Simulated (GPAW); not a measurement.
# Bands by layer and vacuum level of monolayer H-NiS2, part 4 of 4

How far below the vacuum do the levels of monolayer H-NiS2 lie, and where along the normal do they sit?

GPAW 26.7.0; DFT, PBEsol, PAW datasets of GPAW, plane waves, scalar-relativistic.

So far. Step 2 (The crystal that the slab is cut from): The starting moments died away, so the state found is non-magnetic. Step 4 (Bands by layer): The largest force component on a free atom is 0.009 eV/Å, so the atoms are at rest for these settings too. The starting moments died away, so the state found is non-magnetic.

## Step 5: Core holes

System of this step: NiS2. The cell holds 12 atoms: 8 S and 4 Ni. Cell: a = 6.915 Å, b = 6.915 Å, c = 17.143 Å, α = 90.0°, β = 90.0°, γ = 120.0°. It derives from NiS2. How the cell was made: sheets cut from a layered crystal; 1 sheet. Regions: L1, 4 atoms (4 S); L2, 4 atoms (4 Ni); L3, 4 atoms (4 S). Vacuum lies along c.

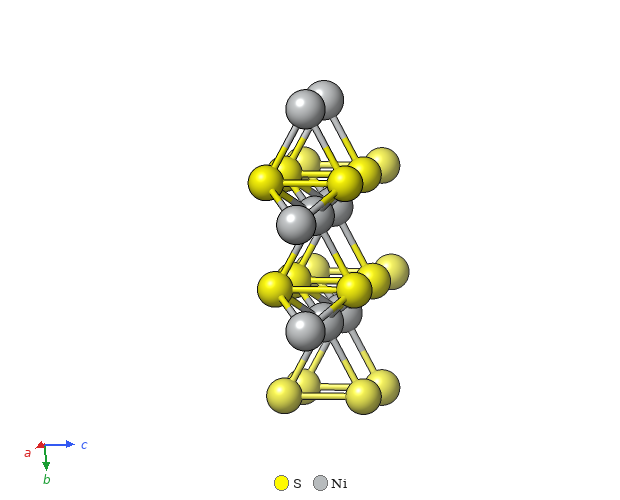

The cell of this step (sulfur yellow, nickel light grey). Some periodic images of atoms are drawn too.

Core levels are what XPS measures. Each chosen atom gets a core hole in a self-consistent pass of its own, in a cell repeated 2×2×1 to part the hole from its images.

Input file run.py:

```python
import json
import numpy as np
from ase import Atoms
from ase.parallel import paropen
from gpaw import GPAW, PW, FermiDirac, Mixer, MixerDif, setup_paths

setup_paths.insert(0, '.')
atoms = Atoms(['S', 'S', 'S', 'S', 'Ni', 'Ni', 'Ni', 'Ni', 'S', 'S', 'S', 'S'],
              cell=[[6.914667, -3e-06, 0.0], [-3.457336, 5.9883, 0.0], [0.0, 0.0, 17.143441]],
              scaled_positions=[[0.333333, 0.166666, 0.562628], [0.333333, 0.666666, 0.562628], [0.833333, 0.166666, 0.562628], [0.833333, 0.666666, 0.562628], [0.166667, 0.333334, 0.5], [0.166667, 0.833334, 0.5], [0.666667, 0.333334, 0.5], [0.666667, 0.833334, 0.5], [0.333333, 0.166666, 0.437372], [0.333333, 0.666666, 0.437372], [0.833333, 0.166666, 0.437372], [0.833333, 0.666666, 0.437372]],
              pbc=(True, True, True),
              magmoms=[0.0, 0.0, 0.0, 0.0, 1.0, 1.0, 1.0, 1.0, 0.0, 0.0, 0.0, 0.0])
params = dict(mode=PW(420),
              xc='PBEsol',
              kpts={'size': (6, 6, 1), 'gamma': True},
              occupations=FermiDirac(0.05),
              nbands=-8,
              maxiter=200,
              txt='gs.txt',
              mixer=MixerDif(0.05, 8, 80))
atoms.calc = calc = GPAW(**params)
atoms.get_potential_energy()
ef = calc.get_fermi_level()
nk, ns = len(calc.get_ibz_k_points()), calc.get_number_of_spins()
out = dict(free=atoms.get_potential_energy(force_consistent=True), ef=ef, nel=calc.get_number_of_electrons(), cell=atoms.cell[:], frac=atoms.get_scaled_positions(wrap=False),
           eig=[[calc.get_eigenvalues(k, s) for k in range(nk)] for s in range(ns)], forces=atoms.get_forces(apply_constraint=False), moments=atoms.get_magnetic_moments())
out['v'] = calc.get_electrostatic_potential().mean(axis=(0, 1))
out['site_potential'] = calc.get_atomic_electrostatic_potentials()
e0 = out['free'] + calc.get_reference_energy()
out['levels'] = {}
for i in [0, 4]:
    hole = atoms.copy()
    hole.calc = GPAW(**{**params, 'charge': -1, 'txt': f'hole{i}.txt', 'setups': {**params.get('setups', {}), i: 'hole' + params.get('setups', {}).get(atoms[i].symbol, '')}})
    out['levels'][i] = hole.get_potential_energy(force_consistent=True) + hole.calc.get_reference_energy() - e0
    with paropen('out.json', 'w') as f:
        json.dump(out, f, default=lambda a: a.tolist())
```

Started as:

```
gpaw-setup -f PBEsol S > setup.log
gpaw-setup -f PBEsol Ni > setup.log
gpaw-setup -f PBEsol --core-hole=2p,1.0 --name=hole Ni > setup.log
gpaw-setup -f PBEsol --core-hole=2p,1.0 --name=hole S > setup.log
OMP_NUM_THREADS=1 mpirun -n 4 gpaw python run.py > run.log
```

Numbers of over 12 decimals in the logs are rounded to 6 here.

Output:

```text
__  _  _
 | _ |_)|_||  |
 |__||  | ||/\| - 26.7.0

units:  Angstrom and eV
cores:  4
OpenMP: True

Versions:

Paths:

Git-hashes:

OMP_NUM_THREADS: 1

Environment variables:
  GPAW_CPUPY:          False
  GPAW_DEBUG:          False
  GPAW_MPI_BACKEND:    cgpaw
  GPAW_MPI_OPTIONS:    None
  GPAW_NO_C_EXTENSION: False
  GPAW_NO_GPU_MPI:     False
  GPAW_TRACE:          False
  GPAW_USE_GPUS:       False

Input parameters:
  mode=PW(ecut=420.0),
  kpts=MonkhorstPack(size=(6, 6, 1), gamma=True),
  maxiter=200,
  mixer=Pulay(name='pulay', nmaxold=8, beta=0.05, weight=80, sigma=0.015, g_ss=None),
  nbands=-8,
  occupations=Occupations(name='fermi-dirac', width=0.05, fixmagmom=False),
  xc=XC(name='PBEsol')

Diagonalizing LCAO Hamiltonian
Converting LCAO to pw mode

             S        S
          Ni      Ni
                S       S
            Ni       Ni

                S       S

Atoms  # Å, Bohr magnetons
|    | symbol |         x |        y |        z |    initial magnetic moments |
|----|--------|-----------|----------|----------|-----------------------------|
|  0 |      S |  1.728666 | 0.998045 | 9.645380 | ( 0.0000,  0.0000,  0.0000) |
|  1 |      S | -0.000002 | 3.992195 | 9.645380 | ( 0.0000,  0.0000,  0.0000) |
|  2 |      S |  5.186000 | 0.998044 | 9.645380 | ( 0.0000,  0.0000,  0.0000) |
[...]
|  4 |     Ni | -0.000001 | 1.996103 | 8.571720 | ( 0.0000,  0.0000,  1.0000) |
|  5 |     Ni | -1.728669 | 4.990253 | 8.571720 | ( 0.0000,  0.0000,  1.0000) |
|  6 |     Ni |  3.457333 | 1.996102 | 8.571720 | ( 0.0000,  0.0000,  1.0000) |
|  7 |     Ni |  1.728665 | 4.990252 | 8.571720 | ( 0.0000,  0.0000,  1.0000) |
[...]
| 10 |      S |  5.186000 | 0.998044 | 7.498061 | ( 0.0000,  0.0000,  0.0000) |
| 11 |      S |  3.457332 | 3.992194 | 7.498061 | ( 0.0000,  0.0000,  0.0000) |

Unit cell  # Å
| periodic |         x |         y |         z |   lengths |     angles |
|----------|-----------|-----------|-----------|-----------|------------|
|      yes |  6.914667 | -0.000003 |  0.000000 |  6.914667 |  90.000000 |
|      yes | -3.457336 |  5.988300 |  0.000000 |  6.914688 |  90.000000 |
|      yes |  0.000000 |  0.000000 | 17.143441 | 17.143441 | 119.999949 |

Number of symmetries: 2
Symmetry operations  # r_c * U_cc + t_c -> r_c
|   | kind |            matrix            |
|---|------|------------------------------|
| 0 |  E   |  1, 0, 0,  0, 1, 0,  0, 0, 1 |
| 1 |  σ   |  1, 0, 0,  0, 1, 0,  0, 0,-1 |

BZ-sampling:
  Number of BZ points: 36
  Number of IBZ points: 20

  Monkhorst-Pack size: [6, 6, 1]
  Monkhorst-Pack shift: [0.083333, 0.083333, 0.0]

K-points  # in reciprocal-cell coordinates
|     |                                coordinates |     weight |
[...]
ecut: 3360.0  # eV

xc functional:
  name: PBEsol with 2 nearest neighbor stencil

Initialization done in: 6.348 s

convergence criteria:
- Maximum [total energy] change in last 3 cyles: 0.0005 eV / valence electron
- Maximum integral of absolute [dens]ity change: 0.0001 electrons / valence electron
- Maximum integral of absolute [eigenst]ate change: 4e-08 eV^2 / valence electron
maximum number of iterations: 200

SCF iterations
|iter     |     time |      energy | eigst |  dens |  magmom |
|---------|----------|-------------|-------|-------|---------|
|iter:   1|       0s |  -71.259046 | +0.86 |       |  +4.0015|
|iter:   2|      19s |  -68.995133 | -0.14 | -0.96 |  +3.8293|
|iter:   3|      38s |  -67.364162 | -0.45 | -1.05 |  +3.3414|
|iter:   4|      56s |  -67.243068 | -0.96 | -1.21 |  +3.2825|
[...]
|iter:   8|     129s |  -67.341181 | -1.37 | -1.45 |  +0.4710|
|iter:   9|     147s |  -67.324665 | -2.05 | -1.95 |  +0.5551|
|iter:  10|     164s |  -67.362796c| -2.79 | -2.01 |  +0.3852|
|iter:  11|     182s |  -67.330138c| -2.37 | -1.96 |  +0.1501|
|iter:  12|     200s |  -67.332050c| -2.98 | -2.50 |  +0.1943|
[...]
|iter:  23|     405s |  -67.336174c| -6.60 | -3.94 |  +0.0033|
|iter:  24|     423s |  -67.336177c| -6.47 | -3.97 |  +0.0028|
|iter:  25|     440s |  -67.336181c| -6.72 | -4.15c|  +0.0024|
|iter:  26|     458s |  -67.336183c| -7.08 | -4.31c|  +0.0025|
|iter:  27|     474s |  -67.336183c| -7.41c| -4.46c|  +0.0023|

Converged in 27 steps
SCF loop duration: 492.087 s (18.225 s/step)
Energy contributions relative to reference atoms: (reference = -252051.949959)

Energy contributions:
  Kinetic:          65.972472
  Coulomb:         -52.894858
  Zero:              0.616327
  External:          0.000000
  Xc:              -81.008171
  Entropy:          -0.043905
  Spinorbit:         0.000000
  ----------------------------
  Free energy:     -67.358135
  Extrapolated:    -67.336183

dipole moment: (8.141388, -4.700482, 0.000029)  # |e|*Ang

Total magnetic moment: (0.000000, 0.000000, 0.002330)

Local magnetic moments
|        x |        y |        z |
|----------|----------|----------|
| 0.000000 | 0.000000 | 0.000083 |  # S    0
| 0.000000 | 0.000000 | 0.000083 |  # S    1
| 0.000000 | 0.000000 | 0.000083 |  # S    2
[...]
Fermi level: -0.776
Eigenvalues  # (at kpt = [0.000, 0.000, 0.000])
| band index |      eig [eV] | occ [0-1] |      eig [eV] | occ [0-1] |
|------------|---------------|-----------|---------------|-----------|
|          0 |       -65.339 |     1.000 |       -65.338 |     1.000 |
|        ... |               |           |               |           |
|         46 |        -2.769 |     1.000 |        -2.769 |     1.000 |
|         47 |        -2.769 |     1.000 |        -2.769 |     1.000 |
[...]
|         61 |         1.051 |     0.000 |         1.051 |     0.000 |
|        ... |               |           |               |           |
|         65 |         2.886 |     0.000 |         2.886 |     0.000 |

No gap
No difference between direct/indirect transitions

Forces  # eV/Ang
|        x |        y |        z |
|----------|----------|----------|
[...]
|  0.00010 | -0.00006 | -0.00865 |  # S   10
|  0.00000 |  0.00011 | -0.00865 |  # S   11

Force computation time: 2.232  # s
```

Run time: 35 min. Hardware: 4 MPI ranks of Arm Neoverse V2, shared host.

The run was cut off at its time limit.

## Step 6: Other settings

This step: DFT, PBEsol, PAW datasets of GPAW, plane waves, scalar-relativistic; changed: eigensolver = "rmm-diis", mixer = [0.2, 10, 100] (GPAW 26.7.0).

System of this step: NiS2. The cell holds 3 atoms: 2 S and 1 Ni. Its edges and angles: a = 3.457 Å, b = 3.457 Å, c = 17.143 Å, α = 90.0°, β = 90.0°, γ = 120.0°. It derives from NiS2. How the cell was made: sheets cut from a layered crystal; 1 sheet. Regions: L1, 1 atom (1 S); L2, 1 atom (1 Ni); L3, 1 atom (1 S). Vacuum lies along c.

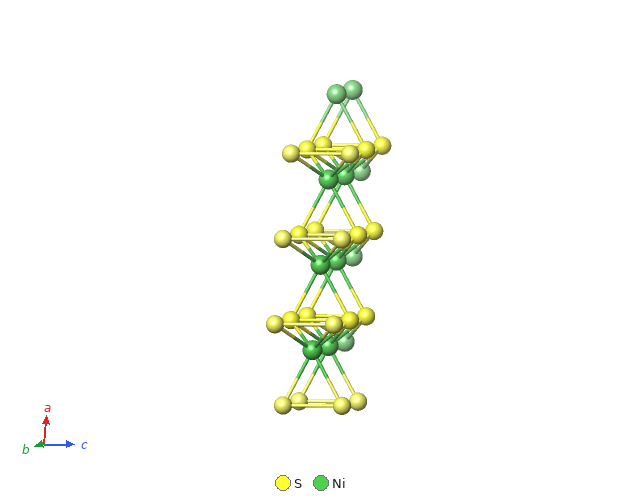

The cell of this step (sulfur yellow, nickel green). 3×2×1 cells are drawn. Some periodic images of atoms are drawn too.

Other settings are tried.

Input file run.py:

```python
import json
import numpy as np
from ase import Atoms
from ase.parallel import paropen
from gpaw import GPAW, PW, FermiDirac, Mixer, MixerDif, setup_paths

setup_paths.insert(0, '.')
atoms = Atoms(['S', 'Ni', 'S'],
              cell=[[3.457334, -2e-06, 0.0], [-1.728668, 2.99415, 0.0], [0.0, 0.0, 17.143441]],
              scaled_positions=[[0.666666, 0.333332, 0.562628], [0.333334, 0.666668, 0.5], [0.666666, 0.333332, 0.437372]],
              pbc=(True, True, True),
              magmoms=[0.0, 1.0, 0.0])
params = dict(mode=PW(420),
              xc='PBEsol',
              kpts={'size': (12, 12, 1), 'gamma': True},
              occupations=FermiDirac(0.05),
              nbands=-8,
              maxiter=200,
              txt='gs.txt',
              eigensolver='rmm-diis',
              mixer=MixerDif(0.2, 10, 100))
atoms.calc = calc = GPAW(**params)
atoms.get_potential_energy()
ef = calc.get_fermi_level()
nk, ns = len(calc.get_ibz_k_points()), calc.get_number_of_spins()
out = dict(free=atoms.get_potential_energy(force_consistent=True), ef=ef, nel=calc.get_number_of_electrons(), cell=atoms.cell[:], frac=atoms.get_scaled_positions(wrap=False),
           eig=[[calc.get_eigenvalues(k, s) for k in range(nk)] for s in range(ns)], forces=atoms.get_forces(apply_constraint=False), moments=atoms.get_magnetic_moments())
out['v'] = calc.get_electrostatic_potential().mean(axis=(0, 1))
dos = calc.dos(shift_fermi_level=False)
e = ef + np.arange(-30, 12, 0.05)
out['e'], out['dos'] = e - ef, dos.raw_dos(e, width=0.15)
with paropen('out.json', 'w') as f:
    json.dump(out, f, default=lambda a: a.tolist())
```

Started as:

```
gpaw-setup -f PBEsol S > setup.log
gpaw-setup -f PBEsol Ni > setup.log
OMP_NUM_THREADS=1 mpirun -n 4 gpaw python run.py > run.log
```

Output:

```text
__  _  _
 | _ |_)|_||  |
 |__||  | ||/\| - 26.7.0

units:  Angstrom and eV
cores:  4
OpenMP: True

Versions:

Paths:

Git-hashes:

OMP_NUM_THREADS: 1

Environment variables:
  GPAW_CPUPY:          False
  GPAW_DEBUG:          False
  GPAW_MPI_BACKEND:    cgpaw
  GPAW_MPI_OPTIONS:    None
  GPAW_NO_C_EXTENSION: False
  GPAW_NO_GPU_MPI:     False
  GPAW_TRACE:          False
  GPAW_USE_GPUS:       False

Input parameters:
  mode=PW(ecut=420.0),
  eigensolver=RMMDIIS(niter=1, diis_steps=1, max_buffer_mem=209715200, trial_step=None),
  kpts=MonkhorstPack(size=(12, 12, 1), gamma=True),
  maxiter=200,
  mixer=Pulay(name='pulay', nmaxold=10, beta=0.2, weight=100, sigma=0.015, g_ss=None),
  nbands=-8,
  occupations=Occupations(name='fermi-dirac', width=0.05, fixmagmom=False),
  xc=XC(name='PBEsol')

Diagonalizing LCAO Hamiltonian
Converting LCAO to pw mode

           S
        Ni

           S

Atoms  # Å, Bohr magnetons
|   | symbol |         x |        y |        z |    initial magnetic moments |
|---|--------|-----------|----------|----------|-----------------------------|
| 0 |      S |  1.728667 | 0.998045 | 9.645380 | ( 0.0000,  0.0000,  0.0000) |
| 1 |     Ni | -0.000001 | 1.996103 | 8.571720 | ( 0.0000,  0.0000,  1.0000) |
| 2 |      S |  1.728667 | 0.998045 | 7.498061 | ( 0.0000,  0.0000,  0.0000) |

Unit cell  # Å
| periodic |         x |         y |         z |   lengths |     angles |
|----------|-----------|-----------|-----------|-----------|------------|
|      yes |  3.457334 | -0.000002 |  0.000000 |  3.457334 |  90.000000 |
|      yes | -1.728668 |  2.994150 |  0.000000 |  3.457344 |  90.000000 |
|      yes |  0.000000 |  0.000000 | 17.143441 | 17.143441 | 119.999957 |

Number of symmetries: 2
Symmetry operations  # r_c * U_cc + t_c -> r_c
|   | kind |            matrix            |
|---|------|------------------------------|
| 0 |  E   |  1, 0, 0,  0, 1, 0,  0, 0, 1 |
| 1 |  σ   |  1, 0, 0,  0, 1, 0,  0, 0,-1 |

BZ-sampling:
  Number of BZ points: 144
  Number of IBZ points: 74

  Monkhorst-Pack size: [12, 12, 1]
  Monkhorst-Pack shift: [0.041667, 0.041667, 0.0]

K-points  # in reciprocal-cell coordinates
|     |                                coordinates |     weight |
|-----|--------------------------------------------|------------|
|   0 | ( -0.00000000,  -0.00000000,   0.00000000) | 0.00694444 |
|   1 | ( -0.00000000,   0.08333333,   0.00000000) | 0.01388889 |
|   2 | ( -0.00000000,   0.16666667,   0.00000000) | 0.01388889 |
[...]
|   9 | (  0.08333333,  -0.25000000,   0.00000000) | 0.01388889 |
| ... |                                            |            |
|  73 | (  0.50000000,   0.50000000,   0.00000000) | 0.00694444 |

Plane wave coefficients: 3487
Cutoff: 420.0 eV

Spin-components: 2 (collinear spins)
Bands:           22
Projectors:      16
Spin-degeneracy: 1
Datatype:        complex128

  Storage: CPU
  Wave functions: 180_200_064 bytes (45_050_016 per core)
  Projectors: 94_195_488 bytes (23_548_872 per core)

Parallelization:
  kpt:    4
  domain: 1
  band:   1

Density:
  Valence electrons: 28.0
  Components: 2
  Grid points: [18 18 84]
  Charge: 0.0  # |e|

Potential:
  Grid points: [18 18 84]

species:
  S:
    name:    Sulfur
    Z:       16.0
    valence: 6
    core:    10
    charge:  0.0  # [|e|]
    compensation charges:
      type: gauss
      rc: 0.24  # [Å]
      lmax: 2
    cutoffs:
      filter: 1.77  # [Å]
      core: 1.66  # [Å]
    projectors
    | kind |    occ | energy [eV] | rcut [Å] |
    |------|--------|-------------|----------|
    |   3s |  2.000 |     -17.192 |    0.974 |
    |   3p |  4.000 |      -6.978 |    0.979 |
    |    s |        |      10.020 |    0.974 |
    |    p |        |      20.234 |    0.979 |
    |    d |        |       0.000 |    0.900 |

    Using partial waves for S as LCAO basis

  Ni:
    name:    Nickel
    Z:       28.0
    valence: 16
    core:    12
    charge:  0.0  # [|e|]
    compensation charges:
      type: gauss
      rc: 0.36  # [Å]
      lmax: 2
    cutoffs:
      filter: 2.14  # [Å]
      core: 1.98  # [Å]
    projectors
    | kind |    occ | energy [eV] | rcut [Å] |
    |------|--------|-------------|----------|
    |   4s |  2.000 |      -5.661 |    1.164 |
    |   3p |  6.000 |     -71.261 |    1.207 |
    |   4p |  0.000 |      -1.193 |    1.207 |
    |   3d |  8.000 |      -8.901 |    1.138 |
    |    s |        |      21.550 |    1.164 |
    |    d |        |      18.310 |    1.138 |

    Using partial waves for Ni as LCAO basis

Reference energy: -63012.987490  # eV

eigensolver:
  RMMDIIS
  Converge bands: occupied

density mixing:
  Pulay-Mixer
  Linear mixing parameters: 0.2
  Old densities: 10
  Fourier metric: weight=100, sigma=0.015

occupation numbers:
  Fermi-Dirac:
    width: 0.0500  # eV

poisson solver:
  ecut: 3360.0  # eV

xc functional:
  name: PBEsol with 2 nearest neighbor stencil

Initialization done in: 1.551 s

convergence criteria:
- Maximum [total energy] change in last 3 cyles: 0.0005 eV / valence electron
- Maximum integral of absolute [dens]ity change: 0.0001 electrons / valence electron
- Maximum integral of absolute [eigenst]ate change: 4e-08 eV^2 / valence electron
maximum number of iterations: 200

SCF iterations
|iter     |     time |      energy | eigst |  dens |  magmom |
|---------|----------|-------------|-------|-------|---------|
|iter:   1|       0s |  -14.369214 | +0.94 |       |  +1.0004|
|iter:   2|       2s |  -12.201236 | +1.35 | -0.95 |  +0.8269|
|iter:   3|       4s |  -11.805611 | +1.15 | -1.08 |  +0.7651|
|iter:   4|       6s |  -11.622761 | +1.43 | -1.21 |  +0.3461|
[...]
|iter: 199|     412s |  480.182166 | +2.83 | -1.17 |  +0.1240|
|iter: 200|     414s |  483.709567 | +2.83 | -1.18 |  +0.3770|

rank=0 L31:     raise KohnShamConvergenceError
rank=0 L32: gpaw.KohnShamConvergenceError
rank=2 L31:     raise KohnShamConvergenceError
rank=2 L32: gpaw.KohnShamConvergenceError
GPAW CLEANUP (node 2): <class 'gpaw.KohnShamConvergenceError'> occurred.  Calling MPI_Abort!
GPAW CLEANUP (node 0): <class 'gpaw.KohnShamConvergenceError'> occurred.  Calling MPI_Abort!
rank=1 L31:     raise KohnShamConvergenceError
rank=1 L32: gpaw.KohnShamConvergenceError
GPAW CLEANUP (node 1): <class 'gpaw.KohnShamConvergenceError'> occurred.  Calling MPI_Abort!
rank=3 L31:     raise KohnShamConvergenceError
rank=3
```

Elapsed: 7.1 min, on 4 MPI ranks.

The run stopped without converging, so none of its numbers is a property of the system.

## Step 7: Outcome

```yaml
work_function: 3.88 eV
```

In words: The Fermi level of monolayer H-NiS2 lies 3.88 eV below the vacuum. The structure comes from a computed Materials Project entry, not from a measurement. Small or evenly spaced maxima in the DOS and spectra can be ripples of the k-mesh.

[Logs are printed without paths, hosts, clocks, repeated set-up lines and the standing remarks that a program may print on its own settings, such as how far it seeks lower states.]

[Hosts, paths, dates, database ids (printed as entryN), source tags and the programs' standing remarks are cut or masked in the printed files.]

[Maps of the electrostatic potential energy from the unnamed code leave out the sawtooth potential of an applied field or a dipole correction, so their vacuum need not be flat; work functions include it.]
